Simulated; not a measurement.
# Polarisability and absorbance of two-dimensional Ga2SeS (model structure), part 2 of 2

A sheet has no bulk dielectric constant, so the results for Ga2SeS (model structure) are given per area. The structure is a model built here, which may or may not match a known phase.

DFT, PBE, plane-wave PAW, default files, scalar-relativistic, independent-particle optical response without local fields.

So far: The structure; Relaxation.

## (3) Ground state and bands

First the ground state: is it a metal or has it a gap?

This step: DFT, PBE, plane-wave PAW, default files, scalar-relativistic, ground state.

input.yaml reads:

```yaml
crystal:
  lattice:
    - [3.7216038207, -2.9e-09, 0.0]
    - [1.8608019129, 3.2230034501, 0.0]
    - [0.0, 0.0, 33.0250492031]
  atoms:
    - { symbol: Se, position: [0.6666666667, 0.6666666667, 0.2412400878] }
    - { symbol: Ga, position: [0.0, 0.0, 0.2779666081] }
    - { symbol: Ga, position: [0.0, 0.0, 0.3527744631] }
    - { symbol: S, position: [0.6666666667, 0.6666666667, 0.3842999654] }
  periodic: [true, true, false]
kpoints:
  mp_grid: { grid: [8, 8, 1] }
  band_path:
    path:
      - [0.0, 0.0, 0.0]
      - [0.0, -0.5, 0.0]
      - [0.33333333, -0.33333333, 0.0]
      - [0.0, 0.0, 0.0]
    npoints: 20
scf:
  occupations: { method: fermi_dirac, width: 0.05 }
  n_extra_bands: 8
hamiltonian:
  xc: pbe
  pseudopotentials: { kind: paw }
output:
  forces: true
  stress: true
  populations: true
  write_bands: true
```

Command:

```sh
> dft run input.yaml --threads 4 --pin off --max-ram 8192MiB --backend cpu --events-out ev --progress --plain --runs-dir out
```

Numbers of over 12 decimals in the logs are rounded to 6 here.

Output:

```text
[...]
Crystal: 4 atoms, lattice volume = 396.127 Å³
Basis set: ecut = 420 eV, 7779 PW (Γ), exchange–correlation on 50×50×450 points (8 copies of the dense FFT grid, shifted against one another)
Bands: 32, of which v1, the nominal top of the filled ones, is band 24 counted from 1 (23 counted from 0)
Symmetry: 6 space group operations
[...]
k-points: 10 of 64 (time reversal used)
[...]
SCF iter   1: F=—  HF=-13939.640660 eV  |F-HF|=—  |Δ(HF+E_count)|=         —  Δρ=9.95e-4  dr2=1.80e-2  ethr=1.77e-3  ⟨swp⟩=10.1  Hψ=1974  notcnv=0  defer=6
[...]
SCF iter   8: F=-13939.637934 eV  HF=-13939.637934 eV  |F-HF|=5.25e-8  |Δ(HF+E_count)|=   6.55e-7  Δρ=2.18e-6  dr2=1.71e-8  ethr=2.08e-10  ⟨swp⟩=17.7  Hψ=2110  notcnv=0
SCF 1 converged in 8 iterations: F = -13939.637934 eV  dr2 = 1.71e-8
[...]
NSCF: frozen V_eff on 61 k-points
SCF converged after 8 iterations
Free energy (F): -13939.637934 eV
[...]
Internal energy: -13939.637934 eV  (E = F + TS)
E sigma→0 (E₀):  -13939.637934 eV
Fermi energy:    -4.948710 eV
[...]
--- Forces (eV/Å), atoms counted from 1 ---
  atom   1  Se     0.00000000    -0.00000000     0.00170826
  atom   2  Ga    -0.00000000    -0.00000000     0.00502335
  atom   3  Ga    -0.00000000     0.00000000    -0.00287885
  atom   4  S      0.00000000     0.00000000    -0.00385002
  max |Σ_I F_I| component: 2.74e-6 eV/Å
--- 2D stress c σ (N/m, compression-positive) ---
        0.024568       0.000000       0.000000
        0.000000       0.024568       0.000000
        0.000000       0.000000       0.000000
  P = ½ c Tr σ = 0.0246 N/m
--- Band table (eV; the first three rows and the last of 10) ---
  k-point 0: bands = [... 20 lower, -7.1723, -6.2424, -6.2424, -6.1242, -3.9912, -2.8029, -1.0658 (-1.0658°), -1.0658 (-1.0658°), ... 4 higher]
  k-point 1: bands = [... 20 lower, -7.3722, -7.3042, -6.4879, -6.0187, -3.2516, -2.2250, -1.4372 (-1.4372°), -0.8002 (-0.8002°), ... 4 higher]
  k-point 2: bands = [... 20 lower, -8.1415, -7.7922, -6.9833, -6.1530, -3.1105, -2.8447, -0.8283 (-0.8283°), -0.6068 (-0.6068°), ... 4 higher]
  k-point 9: bands = [... 20 lower, -9.2652, -8.2598, -7.4982, -7.3308, -3.2101, -2.6015, -1.2342, -0.3157, ... 4 higher]
  ° read free of the cell's end (the report's vacuum.weakly_bound_levels)
--- Löwdin populations: 4 sites ---
  site symbol       q [e]
     0     Se     16.0287
     1     Ga     12.9150
     2     Ga     12.8066
     3      S      6.1136
  spilling = 0.002835 (of n_electrons = 48.000000)
```

The job ended after 3.5 s (4 threads of AMD EPYC 9R45, shared host; peak memory 0.98 GiB; 13 s of CPU time).

Numbers from this step:

```
free energy                  : -13939.6379 eV
Fermi energy                 : -4.949 eV
gap by band count            : 2.028 eV
electrons                    : 48
symmetry operations          : 6
gap on the k-mesh            : 2.028 eV
gap on the path              : 2.020 eV
least direct gap on the path : 2.133 eV
```

There is a gap, 2.02 eV on the path, so no carriers' term is needed. The cell is left with forces up to 0.01 eV/Å after its relaxation.

The electronic bands at the labelled points (eV, zero at the Fermi level; v1 is the highest filled band, c1 the lowest empty one):

| point | v4 | v3 | v2 | v1 | c1 | c2 | c3 | c4 |
| --- | --- | --- | --- | --- | --- | --- | --- | --- |
| Γ | -2.22 | -1.29 | -1.29 | -1.18 | 0.96 | 2.15 | 3.88 | 3.88 |
| M | -3.34 | -2.80 | -2.59 | -2.28 | 1.22 | 1.48 | 3.36 | 3.69 |
| K | -4.51 | -3.18 | -2.50 | -2.49 | 1.64 | 2.42 | 3.75 | 4.62 |
| Γ | -2.22 | -1.29 | -1.29 | -1.18 | 0.96 | 2.15 | 3.88 | 3.88 |

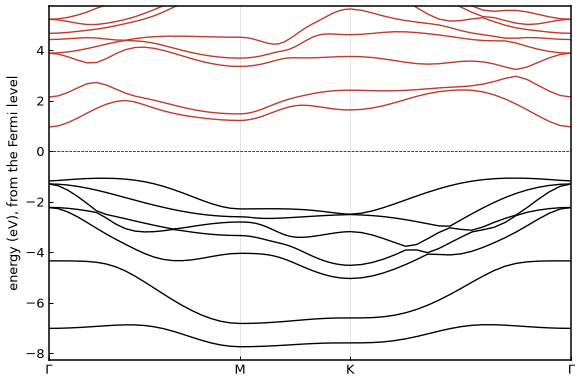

Electronic bands along the path; lines of filled and empty bands in two colours.

## (4) Spectrum

With the density converged, the vertical transitions are summed over the zone.

This step: DFT, PBE, plane-wave PAW, default files, scalar-relativistic, independent-particle optical response without local fields.

input.yaml, the sections that differ from step 3:

```yaml
kpoints:
  mp_grid: { grid: [8, 8, 1] }
scf:
  occupations: { method: fixed }
output:
  optics:
    e_range: [0, 15]
    de: 0.05
    sigma: 0.1
    nscf_kmesh: { grid: [15, 15, 1] }
    bands: { spectra_wanted_up_to: 15 }
# crystal, hamiltonian: as in step 3
```

Output:

```text
[...]
Crystal: 4 atoms, lattice volume = 396.127 Å³
Basis set: ecut = 420 eV, 7779 PW (Γ)
Bands: 29, of which v1, the nominal top of the filled ones, is band 24 counted from 1 (23 counted from 0)
Symmetry: 6 space group operations
[...]
k-points: 10 of 64 (time reversal used)
[...]
SCF iter   1: F=—  HF=-13939.641394 eV  |F-HF|=—  |Δ(HF+E_count)|=         —  Δρ=9.27e-4  dr2=1.79e-2  ethr=1.77e-3  ⟨swp⟩=6.5  Hψ=1263  notcnv=0  defer=30
[...]
SCF iter  13: F=-13939.637983 eV  HF=-13939.637983 eV  |F-HF|=7.46e-11  |Δ(HF+E_count)|=  2.73e-11  Δρ=1.43e-8  dr2=4.03e-12  ethr=1.00e-12  ⟨swp⟩=15.9  Hψ=1443  notcnv=0
SCF 1 converged in 13 iterations: F = -13939.637983 eV  dr2 = 4.03e-12
[...]
output.optics: what the bands over the 91 summed would add to eps1, eps2 and the energy-loss function is held between a lower and an upper bound (6 Lanczos steps). eps1, eps2 and their loss function (loss_summed_bands) are given on every row as the summed bands alone make them. Along an axis, on a row where the two bounds hold the loss function to about 1 % of the greater of itself and 0.5 % of |1/eps|, its cell (loss_completed) is given, with the completed eps1 and eps2 that it is formed of (a cell that is left empty reads nan in the table and null in the record). The two bounds hold it so along every axis on all 301 rows up to 15.000 eV. [rest of the remark cut]
SCF converged after 13 iterations
Free energy (F): -13939.637983 eV
[...]
Internal energy: -13939.637983 eV  (E = F + TS)
E sigma→0 (E₀):  -13939.637983 eV
Fermi energy:    -6.018741 eV
[...]
--- Band table (eV; the first three rows and the last of 10) ---
  k-point 0: bands = [... 20 lower, -7.1723, -6.2424, -6.2424, -6.1242, -3.9912, -2.8029, -1.0658, -1.0658, ... 1 higher]
  k-point 1: bands = [... 20 lower, -7.3723, -7.3043, -6.4879, -6.0187, -3.2516, -2.2250, -1.4372 (-1.4372°), -0.8002, ... 1 higher]
  k-point 2: bands = [... 20 lower, -8.1415, -7.7922, -6.9833, -6.1530, -3.1106, -2.8447, -0.8283 (-0.8283°), -0.6068, ... 1 higher]
  k-point 9: bands = [... 20 lower, -9.2653, -8.2599, -7.4982, -7.3309, -3.2102, -2.6015, -1.2343, -0.3158, ... 1 higher]
  ° read free of the cell's end (the report's vacuum.weakly_bound_levels)
```

The job ended after 28 s (4 threads; peak memory 1.5 GiB; 1.8 min of CPU time).

Numbers from this step:

- static polarisability along x: 4.503 Å
- onset (0.5 % absorbance, or the direct gap if higher): 2.244 eV
- strongest absorbance peak: 4.158 eV
- peak absorbance: 27.73 %
- least direct gap on the mesh: 2.133 eV
- bands summed: 91
- spectra valid up to: 21.68 eV
- program's estimate of the k-sum error in Im epsilon: 0.04 %
- electrons in the f-sum: 18.74

The absorbance of the free sheet, E ∥ x or y has structure finer than the step of the table below, so its rows give means over 1 eV, whole bins alone (the curve runs from 0 to 15 eV). Peaks (eV: height): 4.2: 27.7, 4.7: 27.4, 6.4: 20.1.

Absorbance of the free sheet, E ∥ x or y against photon energy; means over each step:

| photon energy (eV) | absorbance of the free sheet, E ∥ x or y (%) |
| --- | --- |
| 1 | 0 |
| 2 | 0.265 |
| 3 | 3.21 |
| 4 | 16.6 |
| 5 | 23.0 |
| 6 | 16.8 |
| 7 | 16.6 |
| 8 | 10.5 |
| 9 | 7.71 |
| 10 | 7.18 |
| 11 | 4.96 |
| 12 | 4.16 |
| 13 | 2.85 |
| 14 | 2.48 |

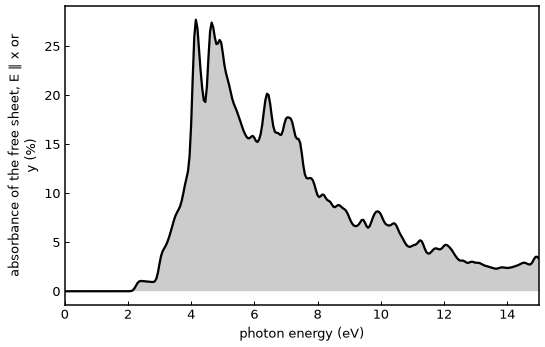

Absorbance of the free sheet, E ∥ x or y against photon energy.

The Im polarisability per area, E ∥ x or y has structure finer than the step of the table below, so its rows give means over 1 eV, whole bins alone (the curve runs from 0 to 15 eV). Peaks (eV: height): 4.2: 15.2, 4.7: 13.3.

The Im polarisability per area, E ∥ x or y by photon energy; means over each step:

| photon energy (eV) | Im polarisability per area, E ∥ x or y (Å) |
| --- | --- |
| 1 | 0 |
| 2 | 0.178 |
| 3 | 1.68 |
| 4 | 8.20 |
| 5 | 9.82 |
| 6 | 5.37 |
| 7 | 4.54 |
| 8 | 2.34 |
| 9 | 1.47 |
| 10 | 1.22 |
| 11 | 0.751 |
| 12 | 0.570 |
| 13 | 0.356 |
| 14 | 0.285 |

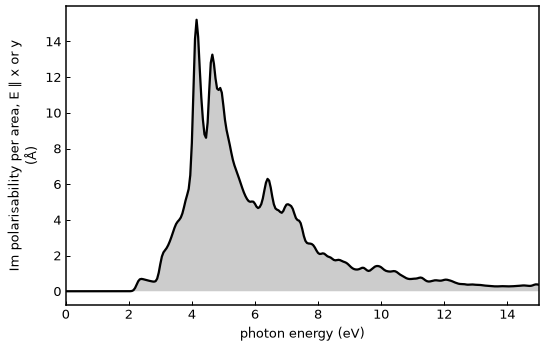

Im polarisability per area, E ∥ x or y against photon energy.

The Re polarisability per area, E ∥ x or y by photon energy:

| photon energy (eV) | Re polarisability per area, E ∥ x or y (Å) |
| --- | --- |
| 0 | 4.50 |
| 1 | 4.72 |
| 2 | 5.69 |
| 3 | 8.51 |
| 4 | 13.0 |
| 5 | -1.98 |
| 6 | -1.49 |
| 7 | -2.10 |
| 8 | -2.83 |
| 9 | -2.23 |
| 10 | -1.78 |
| 11 | -1.47 |
| 12 | -1.19 |
| 13 | -1.04 |
| 14 | -0.805 |
| 15 | -0.770 |

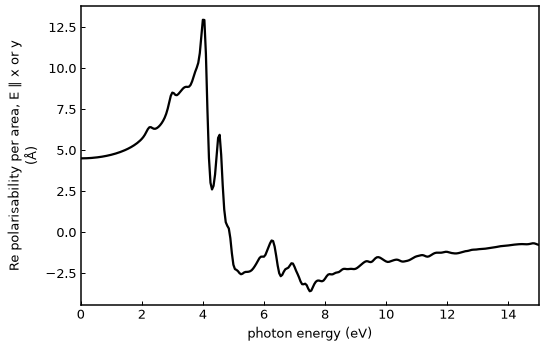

Re polarisability per area, E ∥ x or y against photon energy.

## (5) Static response with local fields

Perturbation theory gives the static response with local fields and the functional's kernel, and it needs no empty bands.

This step: DFT, PBE, plane-wave PAW, default files, scalar-relativistic, static field response by perturbation theory with local fields.

Edit input.yaml of step 4 so:

```diff
@@ -18,8 +18,2 @@
   pseudopotentials: { kind: paw }
-output:
-  optics:
-    e_range: [0, 15]
-    de: 0.05
-    sigma: 0.1
-    nscf_kmesh: { grid: [15, 15, 1] }
-    bands: { spectra_wanted_up_to: 15 }
+dielectric: {}
```

Output:

```text
[...]
Crystal: 4 atoms, lattice volume = 396.127 Å³
Basis set: ecut = 420 eV, 7779 PW (Γ), exchange–correlation on 50×50×450 points (8 copies of the dense FFT grid, shifted against one another)
Bands: 29, of which v1, the nominal top of the filled ones, is band 24 counted from 1 (23 counted from 0)
Symmetry: 6 space group operations
k-points: 21 of 64 (irreducible under 2 space group operations, time reversal used)
[...]
SCF iter   1: F=—  HF=-13939.640657 eV  |F-HF|=—  |Δ(HF+E_count)|=         —  Δρ=9.31e-4  dr2=1.80e-2  ethr=1.77e-3  ⟨swp⟩=6.6  Hψ=2682  notcnv=0  defer=63
[...]
SCF iter  11: F=-13939.637934 eV  HF=-13939.637934 eV  |F-HF|=1.46e-9  |Δ(HF+E_count)|=   1.27e-9  Δρ=8.89e-8  dr2=4.43e-11  ethr=1.00e-12  ⟨swp⟩=17.4  Hψ=2989  notcnv=0
SCF 1 converged in 11 iterations: F = -13939.637934 eV  dr2 = 4.43e-11
[...]
DFPT response loops at Γ: preconditioner auto → none (the input reference at scf.mixing.eps_inf says where Resta's filter doesn't serve); β = 0.50; Broyden in place of MSR1
── the response to a field inside a basis, on 10×10×1 k-points: an SCF that follows is theirs, and a resumed run solves both again ──
Bands: 25, of which v1, the nominal top of the filled ones, is band 24 counted from 1 (23 counted from 0)
k-points: 30 of 100 (irreducible under 2 space group operations, time reversal used)
[...]
Eigensolver: Dense (30 Hₖ)
SCF iter   1: F=—  HF=-13939.624317 eV  |F-HF|=—  |Δ(HF+E_count)|=         —  Δρ=1.11e-4  dr2=1.97e-5  ethr=1.00e-1
[...]
SCF iter   5: F=-13939.624325 eV  HF=-13939.624325 eV  |F-HF|=8.05e-9  |Δ(HF+E_count)|=   1.29e-7  Δρ=2.25e-6  dr2=1.97e-8  ethr=2.60e-9
SCF 1 converged in 5 iterations: F = -13939.624325 eV  dr2 = 1.97e-8
[...]
SCF converged after 11 iterations
Free energy (F): -13939.637934 eV
[...]
Internal energy: -13939.637934 eV  (E = F + TS)
E sigma→0 (E₀):  -13939.637934 eV
Fermi energy:    -6.018772 eV
[...]
--- Band table (eV; the first three rows and the last of 21) ---
  k-point 0: bands = [... 20 lower, -7.1723, -6.2424, -6.2424, -6.1243, -3.9913, -2.8030, -1.0659, -1.0659, ... 1 higher]
  k-point 1: bands = [... 20 lower, -7.3723, -7.3043, -6.4879, -6.0188, -3.2517, -2.2250, -1.4373 (-1.4373°), -0.8002, ... 1 higher]
  k-point 2: bands = [... 20 lower, -8.1416, -7.7923, -6.9834, -6.1530, -3.1106, -2.8448, -0.8284 (-0.8284°), -0.6069, ... 1 higher]
  k-point 20: bands = [... 20 lower, -8.8596, -8.7120, -7.6570, -6.8767, -2.9004, -2.5371, -1.4268, -0.2206, ... 1 higher]
  ° read free of the cell's end (the report's vacuum.weakly_bound_levels)
--- Dielectric response (ions clamped): 3 representative field directions + reference, inside a basis on a mesh of 100 k-points (Σ response iterations 21) ---
  ε∞ (high-frequency dielectric tensor):
        2.576901     0.000000     0.000000
        0.000000     2.576901     0.000000
        0.000000     0.000000     1.198595
  α∞ (the layer's polarisability for a field applied outside it; Å, Gaussian; ε∞ is over the cell's 33.025 Å):
        4.144175     0.000000     0.000000
        0.000000     4.144175     0.000000
        0.000000     0.000000     0.521918
  Born effective charges Z* (e; rows j = field, columns β = displacement):
    site 0:
        -2.20054   -0.00000    0.00000
        -0.00000   -2.20054    0.00000
        -0.00000    0.00000   -0.15402
    site 1:
         2.22822    0.00000    0.00000
         0.00000    2.22822    0.00000
         0.00000    0.00000    0.14779
    site 2:
         2.36302    0.00000    0.00000
         0.00000    2.36302    0.00000
         0.00000   -0.00000    0.19621
    site 3:
        -2.39070   -0.00000   -0.00000
        -0.00000   -2.39070   -0.00000
        -0.00000   -0.00000   -0.18997
  Z* charge neutrality: 8.565e-3 e pre-enforcement
  solved inside a basis spanned on kpoints, on 10×10×1 k-points, its susceptibility summed on 12×12×1: ε∞ is read to err by 9.4e-3, Z* by 2.1e-2 e (field_mesh: kpoints solves on kpoints); Z* is corrected for what the basis lacks
```

It took 22 s on 4 threads; peak memory 1.8 GiB.

Numbers from this step:

| Property | Result |
| --- | --- |
| static polarisability along x | 4.144 Å |

Polarisability per area with local fields (Å):

```
4.14 0.00 0.00
0.00 4.14 0.00
0.00 0.00 0.52
```

Diagonal elements. Born, by row:

| atom | Z*xx (e) | Z*yy (e) | Z*zz (e) |
| --- | --- | --- | --- |
| Se1 | -2.201 | -2.201 | -0.154 |
| Ga2 | 2.228 | 2.228 | 0.148 |
| Ga3 | 2.363 | 2.363 | 0.196 |
| S4 | -2.391 | -2.391 | -0.19 |

The principal values of the polarisability per area with local fields are 0.52, 4.14 and 4.14 Å.

## (6) Summary of results

| Item | Value |
| --- | --- |
| gap on the path | 2.02 eV |
| least direct gap on the path | 2.13 eV |
| static polarisability along x | 4.50 Å |
| onset (0.5 % absorbance, or the direct gap if higher) | 2.24 eV |
| strongest absorbance peak | 4.16 eV |
| peak absorbance | 27.7 % |
| static polarisability along x (static response with local fields) | 4.14 Å |

At this level (PBE, independent particles) the Ga2SeS sheet has a static in-plane polarisability of 4.50 Å (4.14 Å with local fields) and absorbs 0.5 % of green light at normal incidence. The gap is indirect (2.02 eV), so absorption without phonons can begin only at the direct gap of 2.13 eV. In the base run the highest peak of the absorbance is 27.7 % of normally incident light, at 4.16 eV (E ∥ x, up to 15 eV). With local fields and the functional's kernel the static response is 4.14 against 4.50 for independent particles (-8 %). In the base spectrum excitons and phonon-assisted transitions are missing, and so are local fields; PBE gaps are as a rule too small, which pulls the onset down and the polarisability up. In the base run ε includes the program's bounded estimate of what the bands above those summed add. In the base run the cell is 33.0 Å high, and the in-plane polarisability is (ε − 1) times that height over 4π; a run in another cell uses its own height.

[Logs are printed without paths, hosts, clocks, repeated set-up lines and the standing remarks that a program may print on its own settings, such as how far it seeks lower states.]

[Hosts, paths, dates, database ids (printed as entryN), source tags and the programs' standing remarks are cut or masked in the printed files.]
